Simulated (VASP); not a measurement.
**Core-hole spectrum of ThSO**

Aim: an X-ray absorption edge of ThSO by the supercell core-hole method. The cell has space group P4/nmm. The start is a cell from a database of measured crystal structures.

Main program and level: VASP 6.6.1; LDA; plane waves and PAW (O, Th, S, O), in the first sound run; inputs show where later runs differ.

**1. The structure**

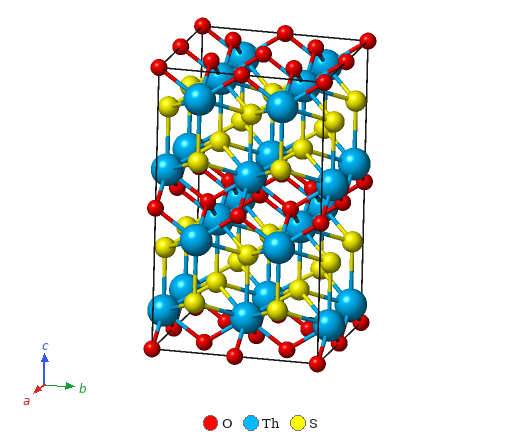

Start, viewed slightly off an axis; oxygen red, thorium blue, sulfur yellow. Some periodic images of atoms are drawn too.

The cell holds 48 atoms: 16 O, 16 Th and 16 S. Cell: a = 7.926 Å, b = 7.926 Å, c = 13.492 Å, α = 90.0°, β = 90.0°, γ = 90.0°. It derives from ThSO, repeated 2×2×2. Nearest the centre at fractional (0.250, 0.250, 0.000): O1 at 0.00 Å, Th3 at 2.40 Å, Th5 at 2.40 Å, Th10 at 2.40 Å, Th14 at 2.40 Å, O43 at 2.80 Å, O47 at 2.80 Å, O45 at 2.80 Å.

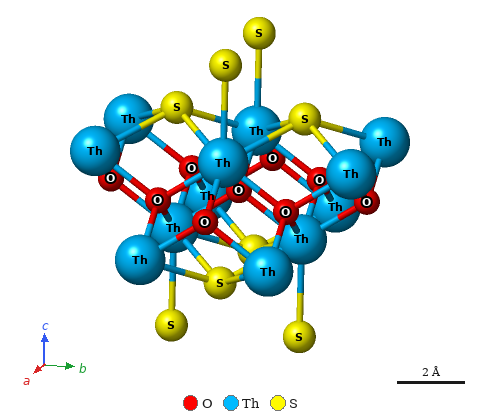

The atoms within 5 Å of the centre.

**2. Supercell without a hole**

The cell without a hole gives, with ICORELEVEL = 1, the Kohn-Sham core levels of the initial state. It is a supercell, which puts a hole 7.9 Å from its nearest image.

Input file INCAR:

```
SYSTEM = ThSO
PREC = Accurate
ENCUT = 400
EDIFF = 1E-05
NELM = 100
ISMEAR = 0
SIGMA = 0.05
LREAL = Auto
ALGO = Fast
GGA = CA
NBANDS = 232
LASPH = .TRUE.
LWAVE = .FALSE.
LCHARG = .FALSE.
NCORE = 8
ICORELEVEL = 1
```

Input file POSCAR:

```
ThSO
1.0
    7.9260000000      0.0000000000      0.0000000000
    0.0000000000      7.9260000000      0.0000000000
    0.0000000000      0.0000000000     13.4920000000
O Th S O
1 16 16 15
Direct
    0.2500000000      0.2500000000      0.0000000000
    0.2500000000      0.0000000000      0.4000000000
    0.2500000000      0.0000000000      0.9000000000
    0.2500000000      0.5000000000      0.4000000000
    0.2500000000      0.5000000000      0.9000000000
    0.7500000000      0.0000000000      0.4000000000
    0.7500000000      0.0000000000      0.9000000000
    0.7500000000      0.5000000000      0.4000000000
    0.7500000000      0.5000000000      0.9000000000
    0.0000000000      0.2500000000      0.1000000000
    0.0000000000      0.2500000000      0.6000000000
    0.0000000000      0.7500000000      0.1000000000
    0.0000000000      0.7500000000      0.6000000000
    0.5000000000      0.2500000000      0.1000000000
    0.5000000000      0.2500000000      0.6000000000
    0.5000000000      0.7500000000      0.1000000000
    0.5000000000      0.7500000000      0.6000000000
    0.2500000000      0.0000000000      0.1765000000
    0.2500000000      0.0000000000      0.6765000000
    0.2500000000      0.5000000000      0.1765000000
    0.2500000000      0.5000000000      0.6765000000
    0.7500000000      0.0000000000      0.1765000000
    0.7500000000      0.0000000000      0.6765000000
    0.7500000000      0.5000000000      0.1765000000
    0.7500000000      0.5000000000      0.6765000000
    0.0000000000      0.2500000000      0.3235000000
    0.0000000000      0.2500000000      0.8235000000
    0.0000000000      0.7500000000      0.3235000000
    0.0000000000      0.7500000000      0.8235000000
    0.5000000000      0.2500000000      0.3235000000
    0.5000000000      0.2500000000      0.8235000000
    0.5000000000      0.7500000000      0.3235000000
    0.5000000000      0.7500000000      0.8235000000
    0.2500000000      0.2500000000      0.5000000000
    0.2500000000      0.7500000000      0.0000000000
    0.2500000000      0.7500000000      0.5000000000
    0.7500000000      0.2500000000      0.0000000000
    0.7500000000      0.2500000000      0.5000000000
    0.7500000000      0.7500000000      0.0000000000
    0.7500000000      0.7500000000      0.5000000000
    0.0000000000      0.0000000000      0.0000000000
    0.0000000000      0.0000000000      0.5000000000
    0.0000000000      0.5000000000      0.0000000000
    0.0000000000      0.5000000000      0.5000000000
    0.5000000000      0.0000000000      0.0000000000
    0.5000000000      0.0000000000      0.5000000000
    0.5000000000      0.5000000000      0.0000000000
    0.5000000000      0.5000000000      0.5000000000
```

Input file KPOINTS:

```
Automatic mesh
0
Gamma
2 2 2
0 0 0
```

The projector-augmented-wave data sets are O, Th, S and O (PBE family, release 64).

Started as:

```
$ mpirun -np 8 vasp_std
```

The log of the run:

```text
[banner, memory and clock lines left out]
running    8 mpi-ranks, on    1 nodes
 distrk:  each k-point on    8 cores,    1 groups
 distr:  one band on    8 cores,    1 groups

 POSCAR found type information on POSCAR O ThS O
 POSCAR found :  4 types and      48 ions
|                                                                             |
|           W    W    AA    RRRRR   N    N  II  N    N   GGGG   !!!           |
|           W    W   A  A   R    R  NN   N  II  NN   N  G    G  !!!           |
|           W    W  A    A  R    R  N N  N  II  N N  N  G       !!!           |
|           W WW W  AAAAAA  RRRRR   N  N N  II  N  N N  G  GGG   !            |
|           WW  WW  A    A  R   R   N   NN  II  N   NN  G    G                |
|           W    W  A    A  R    R  N    N  II  N    N   GGGG   !!!           |
|                                                                             |
|     For optimal performance we recommend to set                             |
|       NCORE = 2 up to number-of-cores-per-socket                            |
|     NCORE specifies how many cores store one orbital (NPAR=cpu/NCORE).      |
|     This setting can greatly improve the performance of VASP for DFT.       |
|     The default, NCORE=1 might be grossly inefficient on modern             |
|     multi-core architectures or massively parallel machines. Do your        |
|     Unfortunately you need to use the default for GW and RPA                |
|     calculations (for HF NCORE is supported but not extensively tested      |
|     yet).                                                                   |
|                                                                             |

|                                                                             |
|               ----> ADVICE to this user running VASP <----                  |
|                                                                             |
|     You enforced a specific xc type in the INCAR file but a different       |
|     [... a line on the potential file left out ...]
|     I HOPE YOU KNOW WHAT YOU ARE DOING!                                     |
|                                                                             |

 LDA part: xc-table for (Slater(with rela. corr.)+CA(PZ))
 , standard interpolation
 POSCAR, INCAR and KPOINTS ok, starting setup
 FFT: planning ... GRIDC
 FFT: planning ... GRID_SOFT
 FFT: planning ... GRID
 WAVECAR not read
 entering main loop
       N       E                     dE             d eps       ncg     rms          rms(c)
DAV:   1     0.436300786418E+04    0.43630E+04   -0.13936E+05  2784   0.130E+03
DAV:   2     0.485864708905E+03   -0.38771E+04   -0.37703E+04  3432   0.392E+02
DAV:   3    -0.447199163592E+03   -0.93306E+03   -0.91654E+03  3928   0.171E+02
DAV:   4    -0.504809541429E+03   -0.57610E+02   -0.57311E+02  3480   0.539E+01
DAV:   5    -0.508626935366E+03   -0.38174E+01   -0.38146E+01  5000   0.113E+01    0.141E+02
RMM:   6    -0.448813424457E+03    0.59814E+02   -0.28381E+02  3305   0.268E+01    0.118E+02
RMM:   7    -0.455123487058E+03   -0.63101E+01   -0.14197E+02  4161   0.156E+01    0.828E+01
RMM:   8    -0.463804644581E+03   -0.86812E+01   -0.17595E+02  3469   0.212E+01    0.874E+01
RMM:   9    -0.451068924386E+03    0.12736E+02   -0.82763E+01  3769   0.154E+01    0.532E+00
RMM:  10    -0.451773089590E+03   -0.70417E+00   -0.85912E+00  4468   0.468E+00    0.919E+00
RMM:  11    -0.451675088409E+03    0.98001E-01   -0.11664E+00  4812   0.167E+00    0.784E+00
RMM:  12    -0.451700283965E+03   -0.25196E-01   -0.48876E-01  5257   0.808E-01    0.784E+00
RMM:  13    -0.451761897544E+03   -0.61614E-01   -0.26095E-01  5358   0.575E-01    0.716E+00
RMM:  14    -0.451357496817E+03    0.40440E+00   -0.18579E+00  5110   0.209E+00    0.802E+00
RMM:  15    -0.451690070722E+03   -0.33257E+00   -0.38889E+00  5141   0.286E+00    0.681E+00
RMM:  16    -0.451673273586E+03    0.16797E-01   -0.11071E-01  3981   0.509E-01    0.535E+00
RMM:  17    -0.451549800440E+03    0.12347E+00   -0.89247E-02  4048   0.479E-01    0.423E+00
RMM:  18    -0.451373227098E+03    0.17657E+00   -0.58085E-01  4735   0.106E+00    0.237E+00
RMM:  19    -0.451368546321E+03    0.46808E-02   -0.40359E-02  4868   0.306E-01    0.159E+00
WARNING in EDDRMM: call to ZHEGV failed, returncode =   8  4     87
RMM:  20    -0.451365688777E+03    0.28575E-02   -0.12594E-02  4909   0.160E-01    0.142E+00
RMM:  21    -0.451354343365E+03    0.11345E-01   -0.29307E-02  4919   0.234E-01    0.927E-01
RMM:  22    -0.451347014362E+03    0.73290E-02   -0.48307E-02  4989   0.309E-01    0.712E-01
RMM:  23    -0.451348178901E+03   -0.11645E-02   -0.20858E-02  4911   0.190E-01    0.696E-01
RMM:  24    -0.451347896093E+03    0.28281E-03   -0.59192E-03  4555   0.116E-01    0.667E-01
WARNING in EDDRMM: call to ZHEGV failed, returncode =   6  3     96
RMM:  25    -0.451348115403E+03   -0.21931E-03   -0.27316E-03  4737   0.644E-02    0.599E-01
RMM:  26    -0.451348290258E+03   -0.17485E-03   -0.17124E-03  4308   0.473E-02    0.604E-01
WARNING in EDDRMM: call to ZHEGV failed, returncode =   6  3     98
WARNING in EDDRMM: call to ZHEGV failed, returncode =   6  3    156
RMM:  27    -0.451348406986E+03   -0.11673E-03   -0.11565E-03  3969   0.371E-02    0.596E-01
RMM:  28    -0.451348485370E+03   -0.78385E-04   -0.89331E-04  3597   0.308E-02    0.605E-01
WARNING in EDDRMM: call to ZHEGV failed, returncode =   6  3    131
RMM:  29    -0.451348541370E+03   -0.56000E-04   -0.82388E-04  4625   0.374E-02    0.342E-01
RMM:  30    -0.451348470390E+03    0.70980E-04   -0.81305E-04  4465   0.384E-02    0.321E-01
WARNING in EDDRMM: call to ZHEGV failed, returncode =   6  3    141
WARNING in EDDRMM: call to ZHEGV failed, returncode =   6  3    212
RMM:  31    -0.451348496331E+03   -0.25941E-04   -0.46285E-04  3609   0.240E-02    0.274E-01
WARNING in EDDRMM: call to ZHEGV failed, returncode =   8  4    222
RMM:  32    -0.451348510082E+03   -0.13751E-04   -0.37976E-04  2998   0.206E-02    0.240E-01
RMM:  33    -0.451348519681E+03   -0.95992E-05   -0.27035E-04  2779   0.183E-02    0.202E-01
WARNING in EDDRMM: call to ZHEGV failed, returncode =   8  4    194
RMM:  34    -0.451348550508E+03   -0.30827E-04   -0.26171E-04  2702   0.150E-02    0.213E-01
RMM:  35    -0.451348558847E+03   -0.83385E-05   -0.18317E-04  2626   0.125E-02    0.204E-01
WARNING in EDDRMM: call to ZHEGV failed, returncode =   6  3    198
RMM:  36    -0.451348569521E+03   -0.10675E-04   -0.17988E-04  2571   0.115E-02    0.198E-01
RMM:  37    -0.451348584825E+03   -0.15304E-04   -0.13188E-04  2543   0.105E-02    0.141E-01
RMM:  38    -0.451348694041E+03   -0.10922E-03   -0.43558E-04  4309   0.304E-02    0.187E-01
RMM:  39    -0.451348603699E+03    0.90342E-04   -0.29528E-04  4002   0.272E-02    0.129E-01
RMM:  40    -0.451348593927E+03    0.97723E-05   -0.29107E-04  4102   0.254E-02    0.700E-02
WARNING in EDDRMM: call to ZHEGV failed, returncode =   6  3    204
RMM:  41    -0.451348596992E+03   -0.30651E-05   -0.71543E-05  2324   0.132E-02
   1 F= -.45134860E+03 E0= -.45134860E+03  d E =-.346876E-14
```

The job ended after 10 min (8 MPI ranks of AMD EPYC 7R43, shared host; peak memory 1.6 GiB; 83 min of CPU time).

The logs omit lines about the potential files and the build; timing stands in the text.

(Part 1 of 4 ends here.)

[Lines on the potential files, build, host, timing and source positions are cut from VASP's logs without a mark.]

[Logs are printed without paths, hosts, clocks, repeated set-up lines and the standing remarks that a program may print on its own settings, such as how far it seeks lower states.]

[Hosts, paths, dates, database ids (printed as entryN), source tags and the programs' standing remarks are cut or masked in the printed files.]
